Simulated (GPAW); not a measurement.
# Electron bands of RbScS₂

RbScS₂, trigonal, space group R3̄m (No. 166), with a = 3.830 Å and c = 22.656 Å. The bands below were taken from a PBE calculation by GPAW (a plane-wave cutoff of 420 eV and 8 × 8 × 8 k-points). Dots are the computed points. Zero is the top of the valence band.

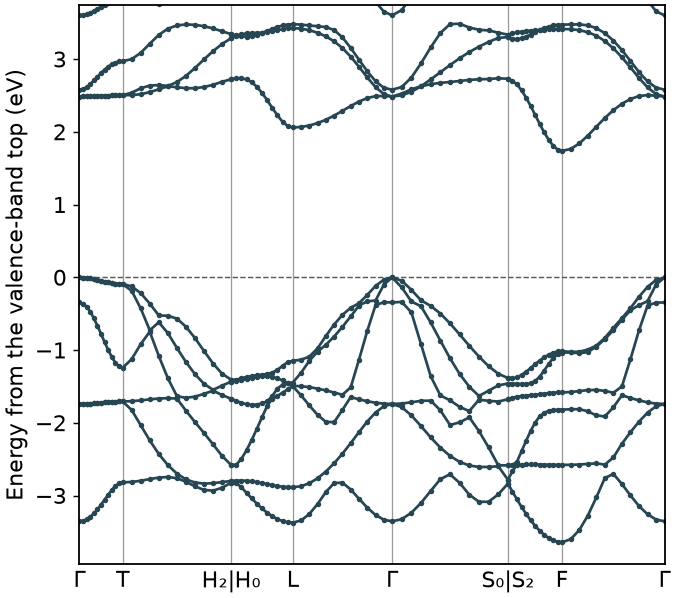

On the lines shown, the highest filled state is at Γ, the lowest empty one at F. That makes an indirect gap of 1.74 eV. Vertical transitions start at 2.49 eV, at Γ. The top valence bands (6 of them) reach down to −3.6 eV. Gaps from PBE tend to fall short of measured ones, often by a third or more.

| point | highest filled (eV) | lowest empty (eV) | difference (eV) |
| --- | --- | --- | --- |
| Γ | 0.00 | 2.49 | 2.49 |
| T | −0.09 | 2.51 | 2.60 |
| H₂ | −1.41 | 2.73 | 4.13 |
| H₀ | −1.41 | 2.73 | 4.13 |
| L | −1.15 | 2.06 | 3.21 |
| S₀ | −1.38 | 2.73 | 4.12 |
| S₂ | −1.38 | 2.73 | 4.12 |
| F | −1.01 | 1.74 | 2.75 |

The run (GPAW, SCF and bands, PBE, RbScS2, 4 atoms, k-mesh 8×8×8, cutoff 420 eV, dense mesh 12×12×12) took 6.3 min on 4 MPI ranks of Arm Neoverse V2, shared host.
